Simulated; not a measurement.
# The band structure of RuSb₂

RuSb₂ in the orthorhombic space group Pnnm, a = 5.951 Å, b = 6.674 Å and c = 3.179 Å. The bands below were taken from an r²SCAN calculation by the program (a plane-wave cutoff of 500 eV and 4 × 4 × 8 k-points). Dots are the computed points. Zero is the top of the valence band.

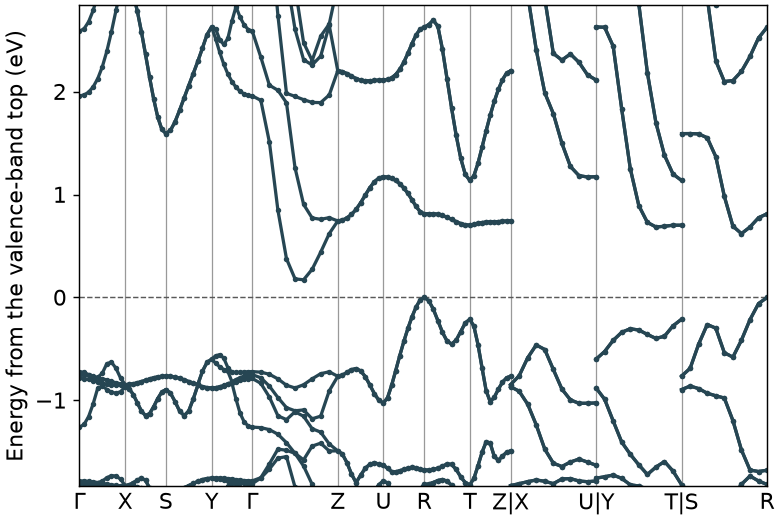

Along this path the valence-band top lies at R and the conduction-band bottom between Z and Γ (about 40 % of the way from Z). The gap between them is 0.17 eV and indirect; the smallest vertical gap is 0.81 eV, at R. No spin–orbit coupling is included, which for Sb changes the bands noticeably.

The run (SCF and bands, r2SCAN, Sb2Ru, 6 atoms, k-mesh 4×4×8, cutoff 500 eV) took 7.4 s on 1 × NVIDIA H100 80GB HBM3 (shared by up to 3 runs) with 4 threads of AMD EPYC 7R13 (Zen 3), shared host.
